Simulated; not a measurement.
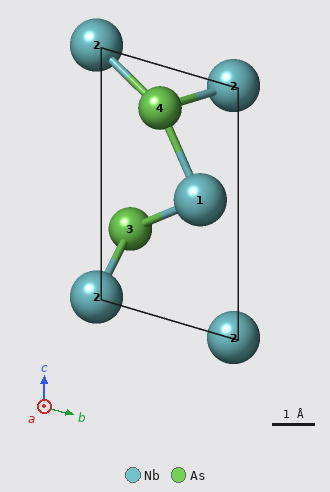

**Figure 1.** The structure (ball-and-stick view of the cell of the calculation, set on other vectors, along the a axis; atoms are numbered from 1 in the order of the input). An atom can appear more than once, as a periodic image. Near neighbours in the periodic cell (some may lie outside the picture): Nb has 6 As at 2.40 to 2.94 Å; As has 6 Nb at 2.40 to 2.94 Å.

**Single-point calculation of NbAs**

NbAs (P1, 4 atoms in the cell), computed with DFT PBE, scalar-relativistic, plane waves, PAW, no spin polarisation.

The structure derives from an entry of the Crystallography Open Database. It belongs to a series of runs on one base structure; here: all atoms moved at random, sigma 0.15 A a component. Figures and captions count atoms from 1; the log counts them from 0 in places.

**Input**
```yaml
crystal:
  lattice:
    - [-1.7367410258, 1.7367410258, 5.8745821706]
    - [1.7367410258, -1.7367410258, 5.8745821706]
    - [1.7367410258, 1.7367410258, -5.8745821706]
  atoms:
    - { symbol: Nb, position: [0.7617871354, 0.7235430745, -0.027780988] }
    - { symbol: Nb, position: [0.4649999795, 0.9658324302, 0.4254877352] }
    - { symbol: As, position: [0.1593204567, 0.2132614199, 0.0572113981] }
    - { symbol: As, position: [0.9458924283, 0.4293630754, 0.5450818547] }
basis:
  ecutwfc: 420
kpoints:
  mp_grid: { grid: [14, 14, 14] }
hamiltonian:
  xc: pbe
scf:
  occupations: { method: gaussian, width: 0.15 }
output:
  forces: true
  stress: true
  eigenvalues: true
```

Hardware: 2 threads of Intel Xeon (Granite Rapids), 16 GiB of memory available, shared host.

Command:
```bash
dft run input.yaml --threads 2 --pin off --max-ram 5120MiB --backend cpu --events-out ev --progress --plain --runs-dir out
```

**Output**
```
basis.fft_grid_basis auto: the FFT boxes are laid along the combinations [[1, 0, 1], [0, 1, 1], [0, 0, 1]] of the cell's own vectors, 3.473, 3.473 and 6.367 Å long. The dense box has 24×24×45 points. Along the cell's own vectors, as sized, it would have 45×45×45, 3.52 times as many. basis.fft_grid_basis: typed keeps the cell's own vectors: state it where this run's energies or levels are differenced outside the engine with another run's, or held beside a run that keeps those vectors.
Engine: dft, x86_64-unknown-linux-gnu
Pseudopotentials: kind: paw
Pseudopotential: Nb, paw, valence charge 13, recommended cutoff 420 eV (normal), Nb.paw
Pseudopotential: As, paw, valence charge 15, recommended cutoff 420 eV (normal), As.paw
Functional definition: PBE
  parameter kappa = 0.804
  parameter beta = 0.06672455060314922
  exchange = pbe_x(kappa = kappa, mu = beta*pi^2/3)
  correlation = pbe_c(beta = beta)
Crystal: 4 atoms, lattice volume = 70.877 Å³
Basis set: ecut = 420 eV, 1395 PW (Γ), FFT grids on a1+a3, a2+a3, a3, exchange–correlation on 48×48×90 points (8 copies of the dense FFT grid, shifted against one another)
Bands: 34, of which v1, the nominal top of the filled ones, is band 28 counted from 1 (27 counted from 0)
Symmetry: 1 space group operations
Space group: P1 (ITA 1), of the structure as read, at distance tolerance 4.1e-5 Å
k-points: 1376 of 2744 (time reversal used)
Non-local potential: Nb, projectors of the file, l = 0: 3, l = 1: 2, l = 2: 2, l = 3: 1
Non-local potential: As, projectors of the file, l = 0: 2, l = 1: 2, l = 2: 3, l = 3: 1
PAW form: soft (Blöchl's): semilocal exchange-correlation on the pseudo side does not see the compensation charge
PAW one-centre angular grid: Nb, 590 points (default); XC on 64 Gauss nodes
PAW one-centre angular grid: As, 590 points (default); XC on 64 Gauss nodes
Initial density: superposition of atomic densities (neutral atoms: chi_scale 0, normalization atom), corrected by the library's trained network
Initial wavefunctions: pseudopotential atomic-orbital guess
Functional: x = pbe(κ = 0.804, μ = 0.2195149727645171), c = pbe(β = 0.06672455060314922)
SCF iter   1: F=—  HF=-18818.622340 eV  |F-HF|=—  |Δ(HF+E_count)|=         —  Δρ=6.84e-3  dr2=2.47e-2  ethr=1.77e-3  ⟨swp⟩=5.1  Hψ=184521  notcnv=0
preconditioner: auto → Kerker (q_TF=auto, 2.623 Å⁻¹)  [metal: Δε(μ)=0.010 eV  Ē_g=6.821 eV  σ=0.150 eV  W_gap=0.04  n_scr=24 (ndim 8)  ℏωp=19.7 eV  f_vac=0.000  D(μ)=0.55/eV (n_scr^D=2)]
SCF iter   2: F=—  HF=-18818.621780 eV  |F-HF|=—  |Δ(HF+E_count)|=   5.60e-4  Δρ=4.09e-3  dr2=9.01e-3  ethr=4.41e-5  ⟨swp⟩=1.0  Hψ=57800  notcnv=0
SCF iter   3: F=—  HF=-18818.622094 eV  |F-HF|=—  |Δ(HF+E_count)|=   3.14e-4  Δρ=5.48e-4  dr2=2.10e-4  ethr=1.61e-5  ⟨swp⟩=2.1  Hψ=58979  notcnv=0
SCF iter   4: F=—  HF=-18818.621985 eV  |F-HF|=—  |Δ(HF+E_count)|=   1.09e-4  Δρ=2.91e-4  dr2=7.16e-5  ethr=3.74e-7  ⟨swp⟩=2.0  Hψ=78699  notcnv=0
SCF iter   5: F=—  HF=-18818.621978 eV  |F-HF|=—  |Δ(HF+E_count)|=   7.18e-6  Δρ=9.12e-5  dr2=7.91e-6  ethr=1.28e-7  ⟨swp⟩=2.0  Hψ=53105  notcnv=0
SCF iter   6: F=—  HF=-18818.621976 eV  |F-HF|=—  |Δ(HF+E_count)|=   2.02e-6  Δρ=2.05e-5  dr2=4.12e-7  ethr=1.41e-8  ⟨swp⟩=2.0  Hψ=80984  notcnv=0
SCF iter   7: F=-18818.621976 eV  HF=-18818.621976 eV  |F-HF|=5.94e-9  |Δ(HF+E_count)|=   2.39e-8  Δρ=4.29e-6  dr2=2.08e-8  ethr=1.79e-10  ⟨swp⟩=7.6  Hψ=168231  notcnv=0
SCF 1 converged in 7 iterations: F = -18818.621976 eV  dr2 = 2.08e-8
  greatest PAW one-centre occupation: 0.999 electrons in one spin orbital (limit 2), on the As atom at site 3 (counted from 0), in its partial waves of l = 2
```

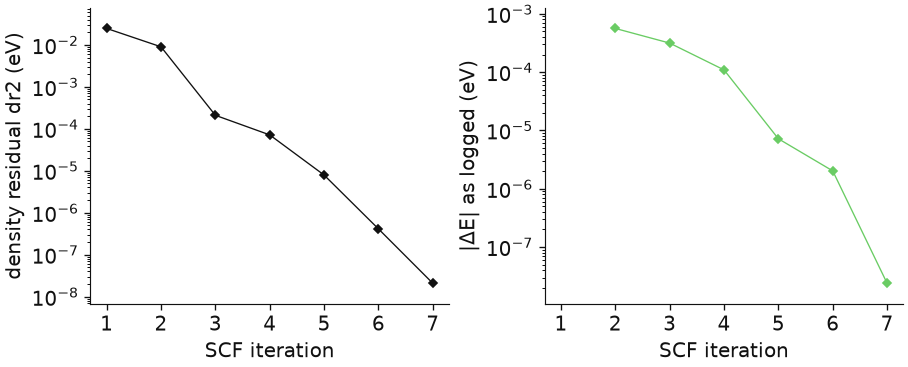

**Figure 2.** Convergence of the self-consistent field: density residual dr2 and size of the energy change against the SCF iteration. The residual falls at every step.

```
SCF converged after 7 iterations
Free energy (F): -18818.621976 eV
Harris-Foulkes:  -18818.621976 eV  (|F-HF|=5.94e-9)
Internal energy: -18818.615645 eV  (E = F + TS)
E sigma→0 (E₀):  -18818.618810 eV
Entropy (-TS):   -0.006330 eV (-1.583 meV/atom)
Fermi energy:    16.049207 eV
--- Per-component energies (eV) ---
  E_band       = -504.235822
  E_kinetic    = 1000.404395
  E_local      = -4457.238087  (includes V_loc(G=0)·N_el)
  E_nonlocal   = -1100.514502
  E_hartree    = 2197.031248
  E_xc         = -512.285910
  E_vxc        = -588.418586  (∫ρ·V_xc dr)
  E_paw        = -9818.517454  (= ΣΔE_a)
  E_vpaw       = 247.469337  (= ΣTr[D̂ρ^β])
  E_aug_tail   = 0.000031  (compensation charges beyond the density's cutoff)
  E_ewald      = -6127.495368
  E_smearing   = -0.006330  (= −TS)
  E_closure    = -0.000000  (closes the sum)
  Σ components = -18818.621976   (vs F -18818.621976, Δ=0.00e0)
--- Forces (eV/Å), atoms counted from 1 ---
  atom   1  Nb     2.61330322    -0.32032571    -1.46684855
  atom   2  Nb     1.69025416     2.99030602    -0.61743794
  atom   3  As    -1.60149261    -0.79446955     1.67493829
  atom   4  As    -2.70205282    -1.87550818     0.40933329
  max |Σ_I F_I| component: 1.49e-5 eV/Å
--- Stress (GPa, compression-positive) ---
        4.671708       3.283218       3.377266
        3.283217       5.721582      -0.073295
        3.377265      -0.073295       9.150996
  P = ⅓ Tr σ = 6.5148 GPa (65.148 kbar)
--- Band table (eV; the first three rows and the last of 1376) ---
  k-point 0: bands = ["-39.1332", "-39.1029", "-19.6064", "-19.6048", "-19.6024", "-19.5882", "-19.5830", "-19.5804", "-19.5728", "-19.5597", "-19.5575", "-19.5487", "-15.4035", "-15.2793", "-15.2266", "-15.1086", "-15.0818", "-15.0661", "2.8173", "5.1182", "9.7097", "12.6682", "13.4290", "13.5926", "13.7751", "14.2160", "14.8462", "15.0102", "16.7903", "17.2393", "17.7193", "18.4027", "19.1188", "19.6814"]
  k-point 1: bands = ["-39.1318", "-39.1022", "-19.6069", "-19.6038", "-19.6021", "-19.5884", "-19.5831", "-19.5806", "-19.5729", "-19.5595", "-19.5572", "-19.5485", "-15.3983", "-15.2883", "-15.2353", "-15.1162", "-15.0898", "-15.0659", "2.9374", "5.1337", "9.8125", "12.5705", "13.2926", "13.4314", "13.7248", "14.2244", "14.7109", "15.0565", "16.6464", "17.0732", "17.9370", "18.3879", "19.0246", "19.4525"]
  k-point 2: bands = ["-39.1278", "-39.1003", "-19.6082", "-19.6027", "-19.6002", "-19.5891", "-19.5836", "-19.5809", "-19.5729", "-19.5591", "-19.5563", "-19.5480", "-15.3858", "-15.3110", "-15.2582", "-15.1379", "-15.1101", "-15.0670", "3.2768", "5.1700", "10.1262", "12.1605", "12.8629", "13.1010", "13.3930", "14.2547", "14.8272", "15.2468", "16.3458", "16.6394", "18.1194", "18.3708", "19.0163", "19.4317"]
  k-point 1375: bands = ["-39.1246", "-39.1116", "-19.6082", "-19.6068", "-19.5983", "-19.5895", "-19.5824", "-19.5803", "-19.5728", "-19.5605", "-19.5568", "-19.5482", "-15.3027", "-15.2581", "-15.2505", "-15.2050", "-15.0872", "-15.0665", "3.6154", "3.9037", "11.8074", "11.9643", "12.8886", "13.0413", "13.2285", "13.4533", "15.4660", "16.0350", "17.1465", "17.2980", "17.6442", "17.6722", "18.8093", "18.8727"]
```

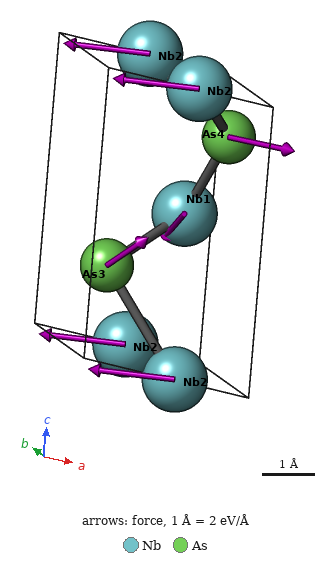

**Figure 3.** Forces on the atoms as pink arrows (ball-and-stick view of the cell of the calculation, set on other vectors, seen slightly off an axis; atoms are numbered from 1 in the order of the input). The largest act on Nb2 (3.49 eV/Å); As4 (3.31 eV/Å); Nb1 (3.01 eV/Å); As3 (2.45 eV/Å). The geometry is not a stationary point of this energy.

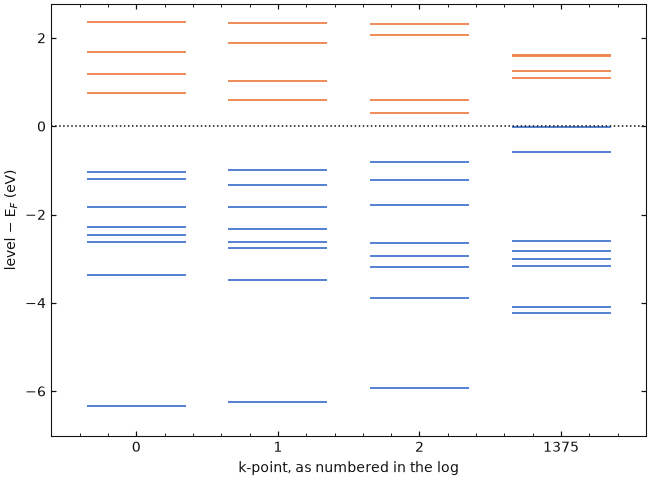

**Figure 4.** Kohn–Sham levels near the Fermi level (dotted) at the few k-points that the log prints; levels within 0.02 eV of each other stand side by side. The system is metallic on the full mesh.

**Results in brief**

```tsv
quantity	value
outcome	converged
space group (tolerance 0.01 Å)	P1 (1)
electrons treated	56
free energy	−18818.6220 eV
Fermi energy	16.049 eV
gap on the k-point mesh	none (metallic)
pressure	6.51 GPa
largest force (length of the vector)	3.490 eV/Å
wall time	1.7 min (CPU time 3.4 min)
peak memory	2.4 GiB
```
